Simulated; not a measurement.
# Phonons of NbC (Niobocarbide, Fm-3m) against volume, part 2 of 2

Wanted: Grüneisen parameters and pressure coefficients of the modes of NbC (Niobocarbide, Fm-3m).

DFT PBEsol, scalar-relativistic, plane waves, PAW; PAW set soft_1.

So far. Step 3 (Tight relaxation): The forces vanish by symmetry and the pressure is 0.007 GPa, within the tolerances set. The cell now holds 11.01 Å³/atom.

### 4. Zone-centre response at rest

The force constants come from the linear response of the density to a displacement.

The modes at rest are the reference of the series.

input.yaml reads:

```yaml
crystal:
  lattice:
    - [0.0, 2.2248818722, 2.2248818722]
    - [2.2248818722, 0.0, 2.2248818722]
    - [2.2248818722, 2.2248818722, 0.0]
  atoms:
    - { symbol: C, position: [0.5, 0.5, 0.5] }
    - { symbol: Nb, position: [0.0, 0.0, 0.0] }
kpoints:
  mp_grid: { grid: [16, 16, 16] }
hamiltonian:
  xc: pbesol
  pseudopotentials: { kind: paw, paw: { folder: soft_1 }, xc_functional: pbe }
scf:
  occupations: { method: methfessel_paxton, width: 0.2 }
output:
  eigenvalues: true
phonons:
  method: dfpt
```

On the command line:

```
dft run input.yaml --threads 4 --pin off --max-ram 10240MiB --backend cpu --events-out ev --progress --plain --runs-dir out
```

Numbers of over 12 decimals in the logs are rounded to 6 here.

The program printed:

```text
[...]
Crystal: 2 atoms, lattice volume = 22.027 Å³
Basis set: ecut = 420 eV, 411 PW (Γ), exchange–correlation on 48×48×48 points (8 copies of the dense FFT grid, shifted against one another)
Bands: 13, of which v1, the nominal top of the filled ones, is band 9 counted from 1 (8 counted from 0)
Symmetry: 48 space group operations
k-points: 349 of 4096 (irreducible under 8 space group operations, time reversal used)
[...]
SCF iter   1: F=—  HF=-4745.563180 eV  |F-HF|=—  |Δ(HF+E_count)|=         —  Δρ=1.61e-1  dr2=8.31e0  ethr=3.10e-3  ⟨swp⟩=5.0  Hψ=48704  notcnv=0  defer=3
[...]
SCF iter   9: F=-4743.416643 eV  HF=-4743.416643 eV  |F-HF|=0.00e0  |Δ(HF+E_count)|=  1.09e-11  S|Δr|=    0.00e0  Δρ=2.92e-8  dr2=2.77e-14  ethr=1.00e-12  ⟨swp⟩=10.4  Hψ=29764  notcnv=0
SCF 1 converged in 9 iterations: F = -4743.416643 eV  dr2 = 2.77e-14
[...]
DFPT response loops at Γ: preconditioner auto → Kerker (q_TF=auto, 2.613 Å⁻¹) (partly filled bands, converged f_vac=0.000); β = 1.00, the filter's whole step (`scf.mixing.beta` (0.50) is not read by the response loops under this deck's `scf.mixing.preconditioner`; to damp them name `kerker` or `kerker_dos`, under which they read `scf.mixing.beta`, and type it under 1.00, their step now; both keys bind the ground state too); Broyden in place of MSR1
SCF converged after 9 iterations
[...]
Free energy (F): -4743.416643 eV
[...]
Internal energy: -4743.416509 eV  (E = F + TS)
E sigma→0 (E₀):  -4743.416610 eV
Entropy (-TS):   -0.000135 eV (-0.067 meV/atom)
Fermi energy:    18.956885 eV
Step filling:    the computed levels leave a gap of 0.0000 eV = 0.0 smearing widths at the electron count; against every level under it full and every level over it empty, smearing changes F+E_penalty+E_count by +0.099 meV and its σ→0 estimate by +0.132 meV
[...]
--- Band table (eV; the first three rows and the last of 349) ---
  k-point 0: bands = [... 5 lower, 17.6166, 17.6166, 17.6166, 18.7622, 18.7622, 18.7622, 19.3332, 19.3332, ... 4 higher]
  k-point 1: bands = [... 5 lower, 17.1550, 17.4555, 17.4555, 18.1584, 18.1584, 19.0272, 20.2985, 20.2985, ... 4 higher]
  k-point 2: bands = [... 5 lower, 16.2644, 16.6671, 16.6671, 18.2258, 18.2258, 19.4049, 21.6099, 21.6099, ... 4 higher]
  k-point 348: bands = [... 5 lower, 14.2763, 14.5435, 14.5435, 20.5402, 20.5402, 22.3040, 24.2757, 24.5431, ... 4 higher]
--- Phonons (Γ-DFPT): 2 representative perturbations + reference, on 349 of 4096 k-points (Σ response iterations 6) ---
  k mesh reduced under 8 symmetry operations, with k and −k counted as one. Each operation leaves every solved perturbation unchanged. A smaller set is not used because it would not reduce the number of displacements times k-points to solve
  ASR residual: 1.489e-5 → 0.000e0 eV/Å²; symmetrization residual: 8.270e-8 eV/Å²
  ASR residual per site (eV/Å²): 1.10e-6 1.49e-5
  Γ frequencies (cm⁻¹): 0.00 0.00 0.00 545.13 545.13 545.13
  non-analytic LO–TO correction: not included (Born effective charges unavailable; polar crystals: no LO–TO splitting at Γ)
```

Run time: 8 s. Hardware: 4 threads of AMD EPYC 7B13 (Zen 3), shared host; peak memory 0.66 GiB.

In the SCF lines HF is the Harris–Foulkes energy and dr2 the Hartree energy of the density residual, in eV; the loop may stop once dr2 is under the threshold and the program's other checks hold. Hψ counts applications of the Hamiltonian.

Numbers from this step:

| Quantity | Value |
| --- | --- |
| sum-rule residual before enforcement | 1.49e-5 eV/Å² |
| point group | m-3m |
| highest optical mode at the zone centre (no LO-TO term) | 545.1 cm⁻¹ |
| lowest optical zone-centre mode | 545.1 cm⁻¹ |

Patterns of degenerate modes are one choice out of their space. The modes at Γ (shares of kinetic energy by element, %):

```
mode  frequency (cm⁻¹)  symmetry  C %  Nb %
   1               0.0  acoustic   11    89
   2               0.0  acoustic   11    89
   3               0.0  acoustic   11    89
   4             545.1       T1u   89    11
   5             545.1       T1u   89    11
   6             545.1       T1u   89    11
```

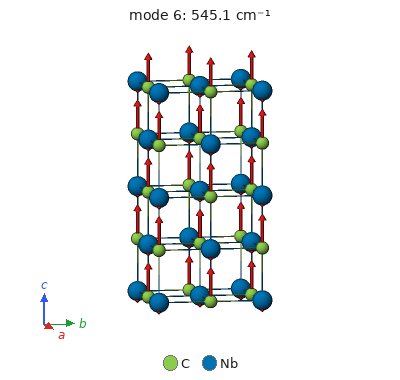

Displacement patterns of mode 6 at Γ; arrows are exaggerated. 1×1×2 conventional cells are drawn. Some periodic images of atoms are drawn too.

Before it was imposed, the acoustic sum rule was missed by 1.5e-5 eV/Å². Small misses are needed for a sound result but don't prove that mesh and cutoff are converged. The lowest optical mode is real, 545 cm⁻¹.

### 5. Ground state of a member: 1.06 times the volume at rest

The cell is set to 1.06 times the volume at rest; symmetry leaves nothing else free, so this is a single point.

input.yaml, the sections that differ from step 4:

```yaml
crystal:
  lattice:
    - [0.0, 2.2685180853, 2.2685180853]
    - [2.2685180853, 0.0, 2.2685180853]
    - [2.2685180853, 2.2685180853, 0.0]
  atoms:
    - { symbol: C, position: [0.5, 0.5, 0.5] }
    - { symbol: Nb, position: [0.0, 0.0, 0.0] }
output:
  forces: true
  stress: true
  eigenvalues: true
# kpoints, hamiltonian, scf: as in step 4
# phonons: removed
```

The program printed:

```text
[...]
Crystal: 2 atoms, lattice volume = 23.348 Å³
Basis set: ecut = 420 eV, 459 PW (Γ), exchange–correlation on 48×48×48 points (8 copies of the dense FFT grid, shifted against one another)
Bands: 13, of which v1, the nominal top of the filled ones, is band 9 counted from 1 (8 counted from 0)
Symmetry: 48 space group operations
[...]
k-points: 145 of 4096
[...]
SCF iter   1: F=—  HF=-4745.474685 eV  |F-HF|=—  |Δ(HF+E_count)|=         —  Δρ=1.54e-1  dr2=8.43e0  ethr=3.10e-3  ⟨swp⟩=5.0  Hψ=8994  notcnv=0
[...]
SCF iter   7: F=-4743.345080 eV  HF=-4743.345080 eV  |F-HF|=1.42e-8  |Δ(HF+E_count)|=   2.81e-8  S|Δr|=    0.00e0  Δρ=6.83e-6  dr2=1.60e-8  ethr=5.88e-10  ⟨swp⟩=8.0  Hψ=11145  notcnv=0
SCF 1 converged in 7 iterations: F = -4743.345080 eV  dr2 = 1.60e-8
[...]
SCF converged after 7 iterations
[...]
Free energy (F): -4743.345080 eV
[...]
Internal energy: -4743.344963 eV  (E = F + TS)
E sigma→0 (E₀):  -4743.345051 eV
Entropy (-TS):   -0.000118 eV (-0.059 meV/atom)
Fermi energy:    17.750862 eV
[...]
--- Stress (GPa, compression-positive) ---
      -16.499475       0.000000      -0.000000
       -0.000000     -16.499475       0.000000
       -0.000000       0.000000     -16.499475
  P = ⅓ Tr σ = -16.4995 GPa (-164.995 kbar)
--- Band table (eV; the first three rows and the last of 145) ---
  k-point 0: bands = [... 5 lower, 16.5098, 16.5098, 16.5098, 17.6018, 17.6018, 17.6018, 18.0770, 18.0770, ... 4 higher]
  k-point 1: bands = [... 5 lower, 16.0720, 16.3547, 16.3547, 17.0118, 17.0118, 17.8425, 19.0075, 19.0075, ... 4 higher]
  k-point 2: bands = [... 5 lower, 15.2152, 15.6052, 15.6052, 17.0737, 17.0737, 18.1853, 20.2404, 20.2404, ... 4 higher]
  k-point 144: bands = [... 5 lower, 13.3069, 13.4873, 13.4873, 19.2241, 19.2241, 20.7901, 22.6299, 22.7736, ... 4 higher]
```

Elapsed: 0.96 s, on 4 threads; peak memory 0.41 GiB.

Numbers from this step:

| Property | Result |
| --- | --- |
| pressure | -16.50 GPa |
| volume per atom | 11.67 Å³ |

The forces vanish by symmetry, at a pressure of -16.50 GPa.

### 6. Modes of this member: 1.06 times the volume at rest

The zone-centre modes follow for 1.06 times the volume at rest.

Edit input.yaml of step 5 so:

```diff
@@ -16,4 +16,4 @@
 output:
-  forces: true
-  stress: true
   eigenvalues: true
+phonons:
+  method: dfpt
```

The program printed:

```text
[...]
Crystal: 2 atoms, lattice volume = 23.348 Å³
Basis set: ecut = 420 eV, 459 PW (Γ), exchange–correlation on 48×48×48 points (8 copies of the dense FFT grid, shifted against one another)
Bands: 13, of which v1, the nominal top of the filled ones, is band 9 counted from 1 (8 counted from 0)
Symmetry: 48 space group operations
k-points: 349 of 4096 (irreducible under 8 space group operations, time reversal used)
[...]
SCF iter   1: F=—  HF=-4745.474853 eV  |F-HF|=—  |Δ(HF+E_count)|=         —  Δρ=1.54e-1  dr2=8.43e0  ethr=3.10e-3  ⟨swp⟩=5.0  Hψ=48735  notcnv=0
[...]
SCF iter   9: F=-4743.345080 eV  HF=-4743.345080 eV  |F-HF|=0.00e0  |Δ(HF+E_count)|=  9.09e-13  S|Δr|=    0.00e0  Δρ=6.89e-8  dr2=1.08e-12  ethr=1.00e-12  ⟨swp⟩=10.6  Hψ=30398  notcnv=0
SCF 1 converged in 9 iterations: F = -4743.345080 eV  dr2 = 1.08e-12
[...]
SCF converged after 9 iterations
[...]
Free energy (F): -4743.345080 eV
[...]
Internal energy: -4743.344962 eV  (E = F + TS)
E sigma→0 (E₀):  -4743.345051 eV
Entropy (-TS):   -0.000118 eV (-0.059 meV/atom)
Fermi energy:    17.750828 eV
[...]
--- Band table (eV; the first three rows and the last of 349) ---
  k-point 0: bands = [... 5 lower, 16.5098, 16.5098, 16.5098, 17.6018, 17.6018, 17.6018, 18.0770, 18.0770, ... 4 higher]
  k-point 1: bands = [... 5 lower, 16.0719, 16.3547, 16.3547, 17.0118, 17.0118, 17.8426, 19.0075, 19.0075, ... 4 higher]
  k-point 2: bands = [... 5 lower, 15.2152, 15.6052, 15.6052, 17.0737, 17.0737, 18.1853, 20.2404, 20.2404, ... 4 higher]
  k-point 348: bands = [... 5 lower, 13.3069, 13.4873, 13.4873, 19.2241, 19.2241, 20.7900, 22.6298, 22.7735, ... 4 higher]
[...]
ASR residual: 3.839e-5 → 0.000e0 eV/Å²; symmetrization residual: 4.468e-7 eV/Å²
  ASR residual per site (eV/Å²): 6.90e-6 3.84e-5
  Γ frequencies (cm⁻¹): 0.00 0.00 0.00 482.68 482.68 482.68
[...]
```

Wall time 7.8 s (4 threads); peak memory 0.68 GiB; 27 s of CPU time.

Numbers from this step:

* sum-rule residual before enforcement: 3.84e-5 eV/Å²
* highest optical mode at the zone centre (no LO-TO term): 482.7 cm⁻¹
* lowest optical zone-centre mode: 482.7 cm⁻¹

Patterns of degenerate modes are one choice out of their space. The modes at Γ (shares of kinetic energy by element, %):

```
mode  frequency (cm⁻¹)  symmetry  C %  Nb %
   1               0.0  acoustic   11    89
   2               0.0  acoustic   11    89
   3               0.0  acoustic   11    89
   4             482.7       T1u   89    11
   5             482.7       T1u   89    11
   6             482.7       T1u   89    11
```

The optical mode lies at 482.7 cm⁻¹.

For the highest optical mode at the zone centre (no LO-TO term), step 4 gave 545 cm⁻¹; this run, with volume ratio 1.06, gives 483 cm⁻¹ (-11 %).

### 7. Ground state of a member: 0.9 times the volume at rest

The cell is set to 0.9 times the volume at rest; symmetry leaves nothing else free, so this is a single point.

input.yaml, the sections that differ from step 6:

```yaml
crystal:
  lattice:
    - [0.0, 2.1480998296, 2.1480998296]
    - [2.1480998296, 0.0, 2.1480998296]
    - [2.1480998296, 2.1480998296, 0.0]
  atoms:
    - { symbol: C, position: [0.5, 0.5, 0.5] }
    - { symbol: Nb, position: [0.0, 0.0, 0.0] }
output:
  forces: true
  stress: true
  eigenvalues: true
# kpoints, hamiltonian, scf: as in step 6
# phonons: removed
```

The program printed:

```text
[...]
Crystal: 2 atoms, lattice volume = 19.824 Å³
Basis set: ecut = 420 eV, 387 PW (Γ), exchange–correlation on 48×48×48 points (8 copies of the dense FFT grid, shifted against one another)
Bands: 13, of which v1, the nominal top of the filled ones, is band 9 counted from 1 (8 counted from 0)
Symmetry: 48 space group operations
[...]
k-points: 145 of 4096
[...]
k-point 0: bands = [... 5 lower, 19.7371, 19.7371, 19.7371, 20.9976, 20.9976, 20.9976, 21.7533, 21.7533, ... 4 higher]
  k-point 1: bands = [... 5 lower, 19.2358, 19.5691, 19.5691, 20.3602, 20.3602, 21.3035, 22.7889, 22.7889, ... 4 higher]
  k-point 2: bands = [... 5 lower, 18.2862, 18.7104, 18.7104, 20.4345, 20.4345, 21.7413, 24.2519, 24.2519, ... 4 higher]
  k-point 144: bands = [... 5 lower, 16.1525, 16.6304, 16.6304, 23.0778, 23.0778, 25.2415, 27.4795, 27.9975, ... 4 higher]
[key lines of the parts left out:]
SCF converged after 7 iterations
Free energy (F): -4743.152630 eV
Fermi energy:    21.280208 eV
P = ⅓ Tr σ = 42.0355 GPa (420.355 kbar)
```

The job ended after 1 s (4 threads; peak memory 0.4 GiB; 3.1 s of CPU time).

Numbers from this step:

```
pressure        : 42.04 GPa
volume per atom : 9.912 Å³
```

The forces vanish by symmetry, at a pressure of 42.04 GPa.

### 8. Modes of this member: 0.9 times the volume at rest

The zone-centre modes follow for 0.9 times the volume at rest.

Edit input.yaml of step 7 so:

```diff
@@ -16,4 +16,4 @@
 output:
-  forces: true
-  stress: true
   eigenvalues: true
+phonons:
+  method: dfpt
```

The program printed:

```text
[...]
Crystal: 2 atoms, lattice volume = 19.824 Å³
Basis set: ecut = 420 eV, 387 PW (Γ), exchange–correlation on 48×48×48 points (8 copies of the dense FFT grid, shifted against one another)
Bands: 13, of which v1, the nominal top of the filled ones, is band 9 counted from 1 (8 counted from 0)
Symmetry: 48 space group operations
k-points: 349 of 4096 (irreducible under 8 space group operations, time reversal used)
[...]
k-point 2: bands = [... 5 lower, 18.2862, 18.7104, 18.7104, 20.4345, 20.4345, 21.7413, 24.2519, 24.2519, ... 4 higher]
  k-point 348: bands = [... 5 lower, 16.1525, 16.6304, 16.6304, 23.0778, 23.0778, 25.2416, 27.4795, 27.9975, ... 4 higher]
[...]
ASR residual: 8.848e-5 → 0.000e0 eV/Å²; symmetrization residual: 1.202e-7 eV/Å²
  ASR residual per site (eV/Å²): 1.39e-6 8.85e-5
  Γ frequencies (cm⁻¹): 0.00 0.00 0.00 657.41 657.41 657.41
[...]
[key lines of the parts left out:]
SCF converged after 9 iterations
Free energy (F): -4743.152630 eV
Fermi energy:    21.280223 eV
```

Run time: 7.5 s. Hardware: 4 threads; peak memory 0.64 GiB; 26 s of CPU time.

This step gave:

```
sum-rule residual before enforcement                    : 8.85e-5 eV/Å²
highest optical mode at the zone centre (no LO-TO term) : 657.4 cm⁻¹
lowest optical zone-centre mode                         : 657.4 cm⁻¹
```

Patterns of degenerate modes are one choice out of their space. The modes at Γ (shares of kinetic energy by element, %):

```
mode  frequency (cm⁻¹)  symmetry  C %  Nb %
   1               0.0  acoustic   11    89
   2               0.0  acoustic   11    89
   3               0.0  acoustic   11    89
   4             657.4       T1u   89    11
   5             657.4       T1u   89    11
   6             657.4       T1u   89    11
```

The optical mode lies at 657.4 cm⁻¹.

Between step 4 and this run (volume ratio 0.9) the value for the highest optical mode at the zone centre (no LO-TO term) moves from 545 cm⁻¹ to 657 cm⁻¹ (+21 %).

### 9. All members side by side

The members are set side by side, also those not shown above.

Each row is one cell with its response, relaxed at fixed volume as far as symmetry leaves anything free; energies are extrapolated to zero smearing, and E0 is that at rest; shape and atoms are relaxed in each cell where symmetry leaves them free; all runs use 16×16×16 k points and Methfessel-Paxton smearing of 0.2 eV. State of the crystal along the series:

```
volume ratio  V (Å³/atom)  pressure (GPa)  E - E0 (meV/atom)
         0.9        9.912           42.04                132
        0.92        10.13           31.79              81.38
        0.94        10.35           22.56              44.13
        0.96        10.57           14.25              18.93
        0.98        10.79           6.758              4.571
        0.99         10.9           3.295              1.124
           1        11.01        0.007291                  0
        1.02        11.23          -6.077              4.242
        1.04        11.45          -11.56              16.43
        1.06        11.67           -16.5              35.78
```

Each mode is tracked from rest by its pattern, and modes that stay within 0.3 cm⁻¹ of each other stand once; shape and atoms are relaxed in each cell where symmetry leaves them free; all runs use 16×16×16 k points and Methfessel-Paxton smearing of 0.2 eV. Optical modes along the series:

```
V (Å³/atom)  mode 4 T1u (cm⁻¹)
      9.912              657.4
      10.13                634
      10.35              611.1
      10.57              588.7
      10.79              566.7
       10.9              555.9
      11.01              545.1
      11.23                524
      11.45              503.1
      11.67              482.7
```

From cubic fits (parabolas where under five rows exist) of ln ω and P against ln V through the rows within about 4 % of rest: γ = −d ln ω / d ln V and dω/dP = γ ω / B. Slopes at rest:

```
      mode  fitted frequency at rest (cm⁻¹)  Grüneisen parameter γ  dω/dP (cm⁻¹/GPa)
mode 4 T1u                            545.2                   1.96              3.33
```

### 10. Results

```json
{
 "members": "10",
 "highest optical mode at the zone centre (no LO-TO term), at rest": "545.1 cm⁻¹",
 "bulk modulus at rest": "320 GPa",
 "mode 4 T1u, γ": "1.96"
}
```

The series spans -16.5 to 42.0 GPa, and the slope at rest gives a bulk modulus of 320 GPa. The optical mode has γ = 1.96 and moves by 3.3 cm⁻¹ for each GPa. One k mesh and one cutoff serve the ground states and modes of all volumes. These are harmonic frequencies at zero temperature: anharmonic shifts, linewidths and thermal expansion are left out. With no gap, or one that is small against the smearing, the frequencies hang on the k mesh and the smearing, most of all near Kohn anomalies. The runs are without spin polarisation, although the cell has an odd electron count. The PAW files were made for PBE; the program adapts parts of them to the functional of the run, but their partial waves stay those of PBE, an approximation that was not tested in this session. Only the zone centre was solved, so an instability at another wavevector cannot show here.

[Logs are printed without paths, hosts, clocks, repeated set-up lines and the standing remarks that a program may print on its own settings, such as how far it seeks lower states.]

[Hosts, paths, dates, database ids (printed as entryN), source tags and the programs' standing remarks are cut or masked in the printed files.]
